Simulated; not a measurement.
Na₂HF₄: single-point calculation

Na₂HF₄ (P1, 7 atoms in the cell), computed with DFT r2SCAN, scalar-relativistic, plane waves, PAW, spin-polarised.

The structure derives from a Materials Project entry. Figures and captions count atoms from 1; the log counts them from 0 in places.

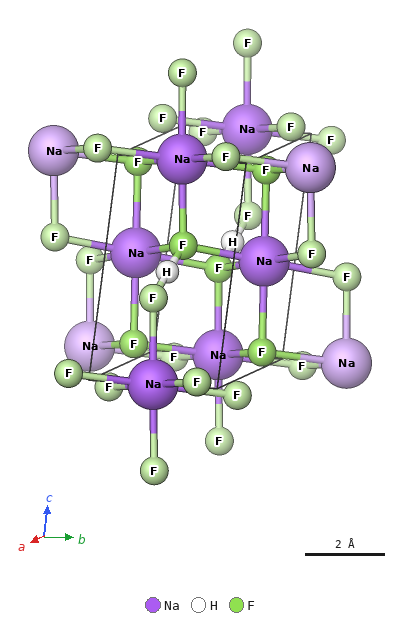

The structure as given in the input (ball-and-stick view of the cell of the calculation, seen slightly off an axis; neighbours outside the cell are drawn fainter).

## Input file
```yaml
crystal:
  lattice:
    - [4.6609845337, 0.0, 0.0]
    - [0.0, 3.4959172545, 0.0]
    - [-2.0760586047, 0.0, 5.4823588747]
  atoms:
    - { symbol: Na, position: [0.5, 0.0, 0.5] }
    - { symbol: Na, position: [0.0, 0.5, 0.0] }
    - { symbol: H, position: [0.0, 0.5, 0.5] }
    - { symbol: F, position: [0.65623097, 0.0, 0.92475619], spin: 0.48 }
    - { symbol: F, position: [0.17340036, 0.5, 0.40557821] }
    - { symbol: F, position: [0.82659964, 0.514302398, 0.59442179] }
    - { symbol: F, position: [0.34376903, 0.0, 0.07524381], spin: 0.48 }
magnetization:
  spin_polarized: true
basis:
  ecutwfc: 500
  fft_grid_basis: typed
kpoints:
  mp_grid: { grid: [6, 8, 6] }
hamiltonian:
  xc: r2scan
scf:
  occupations: { method: gaussian, width: 0.05 }
output:
  forces: true
  stress: true
  eigenvalues: true
  bader: true
  write_density: true
  volumetric_format: npy
  populations: true
```

Launch command:
```bash
dft run input.yaml --threads 2 --pin off --max-ram 4096MiB --backend cpu --events-out ev --progress --plain --runs-dir out
```

## Log
```
Engine: dft, x86_64-unknown-linux-gnu
Pseudopotentials: kind: paw
Pseudopotential: Na, paw, valence charge 9, recommended cutoff 500 eV (meta_gga), Na.paw
Pseudopotential: H, paw, valence charge 1, recommended cutoff 500 eV (meta_gga), H.paw
Pseudopotential: F, paw, valence charge 7, recommended cutoff 500 eV (meta_gga), F.paw
Functional definition: r2SCAN
  parameter k0 = 0.174
  parameter k1 = 0.065
  parameter a1 = 4.9479
  exchange = r2scan_x(k0 = k0, k1 = k1, a1 = a1)
  correlation = r2scan_c
Crystal: 7 atoms, lattice volume = 89.332 Å³
Basis set: ecut = 500 eV, 2273 PW (Γ), exchange–correlation on 144×108×180 points (64 copies of the dense FFT grid, shifted against one another)
Bands: 31, of which v1, the nominal top of the filled ones, is band 24 counted from 1 (23 counted from 0)
Symmetry: 1 space group operations
Space group: P1 (ITA 1), of the structure as read, at distance tolerance 4.5e-5 Å
Magnetic group: BNS 1.1 (UNI 1), of the structure as read, at distance tolerance 4.5e-5 Å
k-points: 148 of 288 (time reversal used)
Non-local potential: Na, projectors of the file, l = 0: 3, l = 1: 2, l = 2: 1
Non-local potential: H, projectors of the file, l = 0: 2, l = 1: 1
Non-local potential: F, projectors of the file, l = 0: 2, l = 1: 2, l = 2: 1
PAW form: soft (Blöchl's): semilocal exchange-correlation on the pseudo side does not see the compensation charge
PAW frozen core: Na, regenerated for the run's functional (the file was generated under x = pbe(κ = 0.804, μ = 0.2195149727645171), c = pbe(β = 0.06672455060314922))
PAW frozen core: F, regenerated for the run's functional (the file was generated under x = pbe(κ = 0.804, μ = 0.2195149727645171), c = pbe(β = 0.06672455060314922))
PAW one-centre angular grid: Na, 302 points (default); XC on 339 of its mesh's 2595 points in the sphere
PAW one-centre angular grid: H, 302 points (default); XC on 160 Gauss nodes
PAW one-centre angular grid: F, 302 points (default); XC on 160 Gauss nodes
Initial density: superposition of atomic densities (chi_scale 0.1, normalization cell, long waves kept (reshape's long-wave potential 0.05 eV rms))
Starting moments: Σ|m| = 0.96 μB on 2 of 7 sites
Initial wavefunctions: pseudopotential atomic-orbital guess
Functional: x = r2scan, c = r2scan; τ floored in thin density (d = 2e-4 eV/Å³)
SCF iter   1: F=—  HF=-6241.616533 eV  |F-HF|=—  |Δ(HF+E_count)|=         —  Δρ=8.14e-2 (↑6.52e-2 ↓8.14e-2)  dr2=1.43e1  dr2_τ=2.93e-2  dr2_m=4.31e-1  M=1.000 μB ∫|m|=1.069 μB  β_m=1.00  ethr=3.10e-3  ⟨swp⟩=5.7  Hψ=36592  notcnv=0  defer=11
preconditioner: auto → Resta (q_TF=auto, 2.451 Å⁻¹)  ε∞=3.1  [insulator: Δε(μ)=0.315 eV  Ē_g=12.947 eV  σ=0.050 eV  W_gap=1.00  n_scr=26 (ndim 8)  ℏωp=18.8 eV  f_vac=0.098  D(μ)=0.00/eV (n_scr^D=0)  ε∞_Penn≈3.1]
spin=Collinear: Resta preconditioning applied to the charge; magnetization (m = ρ↑ − ρ↓) channel mixes plain (no charge-response kernel on spin).
SCF iter   2: F=—  HF=-6238.128273 eV  |F-HF|=—  |Δ(HF+E_count)|=    3.49e0  Δρ=4.29e-2 (↑3.96e-2 ↓4.29e-2)  dr2=5.76e0  dr2_τ=5.25e-2  dr2_m=1.31e-2  M=1.000 μB ∫|m|=1.096 μB  β_m=1.00  ethr=3.10e-3  ⟨swp⟩=3.0  Hψ=21198  notcnv=0  defer=739  κ⁻¹=1.0e0(r=1)
spin-set hold released at iteration 2 (site moments show no strong build): the magnetisation degrees of freedom join the quasi-Newton model from the next iteration; the mixer history was kept
SCF iter   3: F=—  HF=-6235.958757 eV  |F-HF|=—  |Δ(HF+E_count)|=    2.17e0  Δρ=1.56e-2 (↑1.54e-2 ↓1.56e-2)  dr2=9.33e-1  dr2_τ=1.11e-2  dr2_m=3.60e-3  M=1.000 μB ∫|m|=1.098 μB  β_m=1.20  ethr=3.10e-3  ⟨swp⟩=3.0  Hψ=21302  notcnv=0  defer=745  κ⁻¹=6.1e-2(r=2)
SCF iter   4: F=—  HF=-6235.734548 eV  |F-HF|=—  |Δ(HF+E_count)|=   2.24e-1  Δρ=8.77e-3 (↑8.77e-3 ↓8.44e-3)  dr2=2.21e-1  dr2_τ=2.30e-3  dr2_m=5.43e-4  M=1.000 μB ∫|m|=1.098 μB  β_m=1.20  ethr=1.99e-3  ⟨swp⟩=2.6  Hψ=14751  notcnv=0  defer=749  κ⁻¹=1.5e-2(r=3)
SCF iter   5: F=—  HF=-6235.772247 eV  |F-HF|=—  |Δ(HF+E_count)|=   3.77e-2  Δρ=3.90e-3 (↑3.90e-3 ↓3.87e-3)  dr2=3.92e-2  dr2_τ=7.35e-4  dr2_m=1.55e-4  M=1.000 μB ∫|m|=1.098 μB  β_m=1.20  ethr=4.70e-4  ⟨swp⟩=2.9  Hψ=15804  notcnv=0  defer=749  κ⁻¹=2.4e-3(r=4)
SCF iter   6: F=—  HF=-6235.796324 eV  |F-HF|=—  |Δ(HF+E_count)|=   2.41e-2  Δρ=2.01e-3 (↑1.99e-3 ↓2.01e-3)  dr2=7.71e-3  dr2_τ=2.54e-4  dr2_m=1.72e-5  M=1.000 μB ∫|m|=1.097 μB  β_m=1.20  ethr=8.33e-5  ⟨swp⟩=2.0  Hψ=16853  notcnv=0  defer=749  κ⁻¹=6.5e-4(r=5)
SCF iter   7: F=—  HF=-6235.803331 eV  |F-HF|=—  |Δ(HF+E_count)|=   7.01e-3  Δρ=8.23e-4 (↑8.23e-4 ↓7.92e-4)  dr2=1.09e-3  dr2_τ=4.48e-5  dr2_m=3.54e-6  M=1.000 μB ∫|m|=1.096 μB  β_m=1.20  ethr=1.64e-5  ⟨swp⟩=2.0  Hψ=14337  notcnv=0  defer=749  κ⁻¹=6.0e-5(r=6)
SCF iter   8: F=—  HF=-6235.804173 eV  |F-HF|=—  |Δ(HF+E_count)|=   8.42e-4  Δρ=3.84e-4 (↑3.66e-4 ↓3.84e-4)  dr2=2.70e-4  dr2_τ=8.62e-6  dr2_m=2.81e-6  M=1.000 μB ∫|m|=1.096 μB  β_m=1.20  ethr=2.31e-6  ⟨swp⟩=2.5  Hψ=16761  notcnv=0  defer=749  κ⁻¹=2.4e-5(r=7)
SCF iter   9: F=—  HF=-6235.804541 eV  |F-HF|=—  |Δ(HF+E_count)|=   3.68e-4  Δρ=1.51e-4 (↑1.47e-4 ↓1.51e-4)  dr2=4.39e-5  dr2_τ=1.28e-6  dr2_m=1.34e-7  M=1.000 μB ∫|m|=1.096 μB  β_m=1.20  ethr=5.75e-7  ⟨swp⟩=2.0  Hψ=15146  notcnv=0  defer=749  κ⁻¹=1.7e-6(r=8)
SCF iter  10: F=—  HF=-6235.804625 eV  |F-HF|=—  |Δ(HF+E_count)|=   8.37e-5  Δρ=6.93e-5 (↑6.93e-5 ↓6.70e-5)  dr2=8.31e-6  dr2_τ=3.30e-7  dr2_m=1.14e-7  M=1.000 μB ∫|m|=1.096 μB  β_m=1.20  ethr=9.34e-8  ⟨swp⟩=2.0  Hψ=13199  notcnv=0  defer=749  κ⁻¹=1.3e-6(r=8)
SCF iter  11: F=—  HF=-6235.804639 eV  |F-HF|=—  |Δ(HF+E_count)|=   1.38e-5  Δρ=3.06e-5 (↑2.96e-5 ↓3.06e-5)  dr2=1.28e-6  dr2_τ=6.90e-8  dr2_m=9.13e-9  M=1.000 μB ∫|m|=1.096 μB  β_m=1.20  ethr=1.77e-8  ⟨swp⟩=2.0  Hψ=15369  notcnv=0  defer=749  κ⁻¹=1.4e-6(r=8)
SCF iter  12: F=—  HF=-6235.804640 eV  |F-HF|=—  |Δ(HF+E_count)|=   1.52e-6  Δρ=1.51e-5 (↑1.51e-5 ↓1.44e-5)  dr2=3.48e-7  dr2_τ=1.64e-8  dr2_m=4.12e-9  M=1.000 μB ∫|m|=1.096 μB  β_m=1.20  ethr=2.73e-9  ⟨swp⟩=2.9  Hψ=15587  notcnv=0  defer=749  κ⁻¹=1.5e-6(r=8)
SCF iter  13: F=-6235.804641 eV  HF=-6235.804641 eV  |F-HF|=1.43e-7  |Δ(HF+E_count)|=   5.74e-7  Δρ=5.47e-6 (↑5.29e-6 ↓5.47e-6)  dr2=5.93e-8  dr2_τ=2.47e-9  dr2_m=1.14e-9  M=1.000 μB ∫|m|=1.096 μB  ethr=2.13e-10  ⟨swp⟩=10.9  Hψ=44160  notcnv=0
SCF 1 converged in 13 iterations: F = -6235.804641 eV  dr2 = 5.93e-8
  greatest PAW one-centre occupation: 1.000 electrons in one spin orbital (limit 2), on the Na atom at site 1 (counted from 0), in its partial waves of l = 0
```

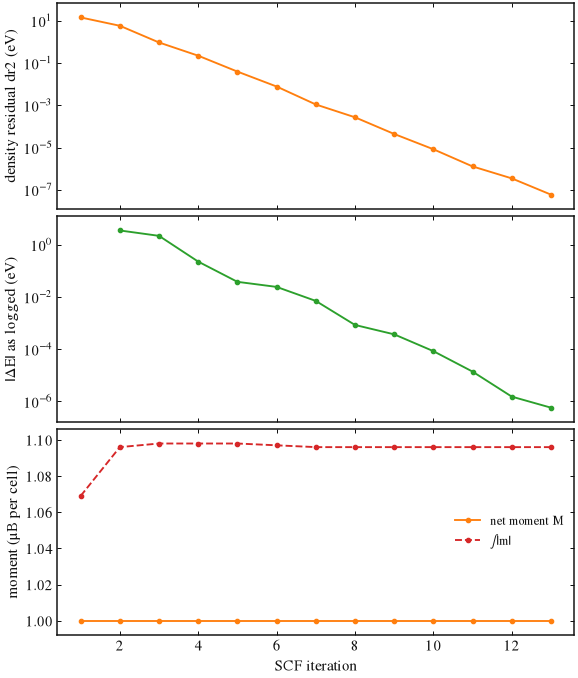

Convergence of the self-consistent field: density residual dr2, size of the energy change and magnetic moment against the SCF iteration. The residual falls at every step. The net moment stays at 1.0 μB per cell.

```
this state was not tested for a lower state beside it, because the mixer in use, unlike msr1, does not test its closes by its own steps (another_mixer; see scf.mixing.algorithm and scf.lower_state_search)
SCF converged after 13 iterations
Magnetization: 1.0000 μB (24.0000 up, 23.0000 down)
Absolute magnetization: 1.0983 μB (∫|ρ↑−ρ↓|, with the PAW one-centre terms)
Spin contamination: 0.0047 ħ² per cell (⟨S²⟩ above its minimum at these occupations)
Per-site moments (μB) at R_I (Å): [(0.0001377646852042985, 0.9140361709636862), (0.00046072208967029305, 0.9173100734067091), (9.335120535930142e-6, 0.4660459483036214), (0.4771618906782308, 0.8050968822109694), (0.003873024679684588, 0.4660459483036214), (0.0038944056942135747, 0.46650210777053586), (0.47702001903956337, 0.8050968822109694)]
Free energy (F): -6235.804641 eV
Harris-Foulkes:  -6235.804641 eV  (|F-HF|=1.43e-7)
Internal energy: -6235.804641 eV  (E = F + TS)
E sigma→0 (E₀):  -6235.804641 eV
Fermi energy:    -0.633336 eV
--- Per-component energies (eV) ---
  E_band       = -712.864529
  E_kinetic    = 1084.860320
  E_local      = -5201.336327  (includes V_loc(G=0)·N_el)
  E_nonlocal   = 526.198689
  E_hartree    = 1901.246128
  E_xc         = -398.790253
  E_vxc        = -588.550718  (∫ρ·V_xc dr)
  E_paw        = -1347.140270  (= ΣΔE_a)
  E_vpaw       = -382.421091  (= ΣTr[D̂ρ^β])
  E_aug_tail   = 0.003933  (compensation charges beyond the density's cutoff)
  E_vtau       = 45.886935  (kinetic-family band-sum trace: ∫τ·v_τ [+ j·A + Jᵃ·Aᵃ] dr)
  E_ewald      = -2800.668759
  E_core_change = -0.178101  (= ΣΔE_core)
  E_smearing   = -0.000000  (= −TS)
  E_closure    = 0.000000  (closes the sum)
  Σ components = -6235.804641   (vs F -6235.804641, Δ=0.00e0)
--- Forces (eV/Å), atoms counted from 1 ---
  atom   1  Na    -0.01005400     0.09423531    -0.00363421
  atom   2  Na     0.00006507     0.00226147    -0.00176500
  atom   3  H     -0.00076221     0.12874145     0.00030881
  atom   4  F     -0.03599739     0.00726093     0.00974026
  atom   5  F     -0.10006855    -0.06724857     0.04292684
  atom   6  F      0.11143020    -0.17145111    -0.03860945
  atom   7  F      0.03537375     0.00620553    -0.00894097
  max |Σ_I F_I| component: 2.63e-5 eV/Å
--- Stress (GPa, compression-positive) ---
        0.461754      -0.255831       0.136153
       -0.255831       0.737517      -0.041459
        0.136160      -0.041459       0.726653
  P = ⅓ Tr σ = 0.6420 GPa (6.420 kbar)
--- Band table (eV; the first three rows and the last of 296) ---
  k-point 0 ↑: bands = ["-50.5785", "-50.5342", "-24.0237", "-23.6316", "-22.9324", "-22.6032", "-21.0107", "-20.9778", "-20.9620", "-20.9559", "-20.8302", "-20.7416", "-7.2022", "-5.4911", "-3.6767", "-3.3058", "-3.0637", "-2.8997", "-2.8848", "-2.6423", "-2.5739", "-2.5017", "-2.2472", "-1.9962", "5.8958", "10.7759", "11.2609", "12.9643", "12.9900", "13.6245", "14.6807"]
  k-point 1 ↑: bands = ["-50.5785", "-50.5342", "-24.0302", "-23.6470", "-22.9034", "-22.5965", "-21.0058", "-20.9769", "-20.9581", "-20.9546", "-20.8396", "-20.7587", "-7.1896", "-5.5030", "-3.6426", "-3.2856", "-3.0370", "-2.9642", "-2.9363", "-2.6326", "-2.5825", "-2.4703", "-2.2506", "-2.0118", "6.1036", "9.8294", "12.1387", "12.5666", "13.0742", "14.0648", "14.9749"]
  k-point 2 ↑: bands = ["-50.5785", "-50.5342", "-24.0430", "-23.6748", "-22.8466", "-22.5847", "-20.9946", "-20.9746", "-20.9597", "-20.9363", "-20.8611", "-20.7985", "-7.1637", "-5.5275", "-3.5359", "-3.2281", "-3.1471", "-3.0362", "-2.9624", "-2.6816", "-2.5499", "-2.4050", "-2.2580", "-2.0506", "6.6782", "8.6994", "12.2828", "12.7792", "13.3177", "14.9699", "15.4114"]
  k-point 147 ↓: bands = ["-50.5760", "-50.5314", "-23.9421", "-22.9261", "-22.3988", "-21.6556", "-21.0327", "-20.9611", "-20.9382", "-20.9043", "-20.8108", "-20.5515", "-6.8922", "-3.6678", "-3.5018", "-3.1255", "-3.0576", "-2.9993", "-2.9066", "-2.7224", "-2.4754", "-2.0204", "-1.8198", "0.5793", "10.2049", "10.8644", "12.0061", "12.0677", "12.6146", "12.7782", "13.3951"]
--- Löwdin populations: 7 sites ---
  site symbol       q [e]    m [muB]
     0     Na      8.1787    -0.0014
     1     Na      8.1810    -0.0021
     2      H      0.5497    -0.0003
     3      F      7.3985     0.4998
     4      F      7.5917     0.0051
     5      F      7.5922     0.0052
     6      F      7.3986     0.4996
  spilling = 0.002331 (of n_electrons = 47.000000)
--- Bader charges: 7 sites ---
  site symbol  charge [e]  shift [e]    m [muB]
     0     Na      0.9074     0.0006     0.0002
     1     Na      0.9066     0.0006     0.0007
     2      H      0.7361     0.0030    -0.0001
     3      F     -0.4595     0.0003     0.4944
     4      F     -0.8156     0.0012     0.0052
     5      F     -0.8156     0.0012     0.0053
     6      F     -0.4596     0.0003     0.4943
  estimated error of the sums over rays = 1.8e-4 e
```

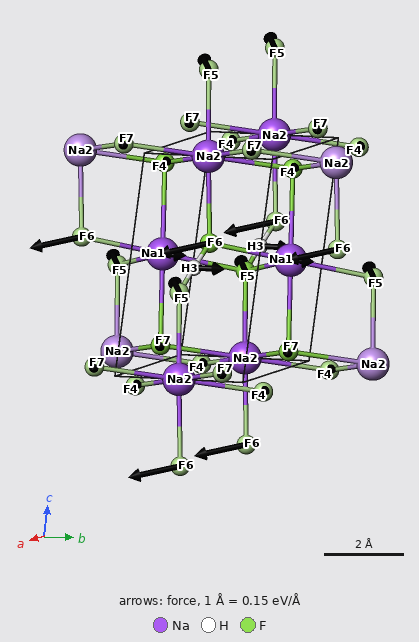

Forces on the atoms as black arrows (ball-and-stick view of the cell of the calculation, seen slightly off an axis; neighbours outside the cell are drawn fainter; atoms are numbered from 1 in the order of the input); the smallest are left out. The largest act on F6 (0.21 eV/Å); H3 (0.13 eV/Å); F5 (0.13 eV/Å); Na1 (0.09 eV/Å). The geometry is not a stationary point of this energy.

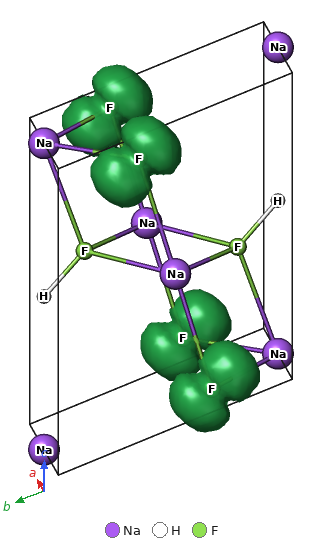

Isosurfaces of the magnetisation density (up minus down) at +0.06 (green) and −0.06 e/Å³ (red), seen at an oblique angle. Sticks mark near contacts. The outline is the cell set on symmetry axes. The cell of the calculation (7 atoms) carries 1.0 μB net. Only one sign reaches the isovalue. In a PAW calculation such maps are meaningful between the atoms, not at the nuclei.

## Results in brief

```tsv
quantity	value
outcome	converged
space group (tolerance 0.01 Å)	P1 (1)
electrons treated	47
free energy	−6235.8046 eV
Fermi energy	−0.633 eV
gap on the k-point mesh	2.22 eV
net moment of the cell	1.00 μB
integrated absolute moment	1.10 μB
pressure	0.64 GPa
largest force (length of the vector)	0.208 eV/Å
hardware	2 threads of Intel Xeon @ 2.50GHz (Skylake/Cascade Lake), 16 GiB of memory available, shared host
wall time	2.3 min (CPU time 4.6 min)
peak memory	1.1 GiB
```

## Remarks

Warnings of the run: the state was not tested for a lower one.
